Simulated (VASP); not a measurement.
# The crystal structure of CrAgSe₂

CrAgSe₂, trigonal, space group R3m (No. 160); a = 3.690 Å and c = 20.495 Å. The picture shows the structure after relaxing cell and atoms with LDA+U in VASP.

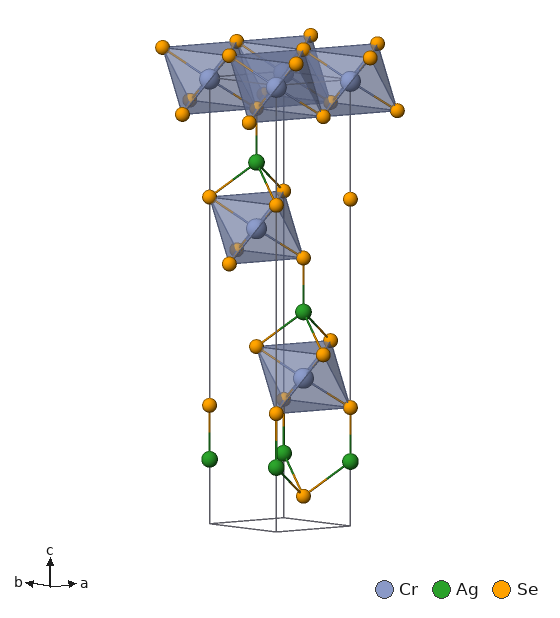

The Cr atoms sit inside the shaded polyhedra. The frame is the conventional cell. Atoms beyond the cell are drawn where they complete the neighbours of those inside.

Each Cr has six Se neighbours, 2.50–2.56 Å away, at the corners of an octahedron. Each Ag has four Se neighbours, one at 2.48 Å and three at 2.68 Å. The CrSe₆ octahedra share edges with one another. Taken together, the bonds run through the whole crystal in three dimensions.

With 3 formula units in a cell of 241.6 Å³ the density is 6.55 g/cm³.

The run (VASP, cell relaxation, LDA+U, spin-polarised, CrAgSe2, 4 atoms, k-mesh 10×10×10, cutoff 450 eV) took 22 min on 8 MPI ranks of AMD EPYC 9R45 (Zen 5), shared host.
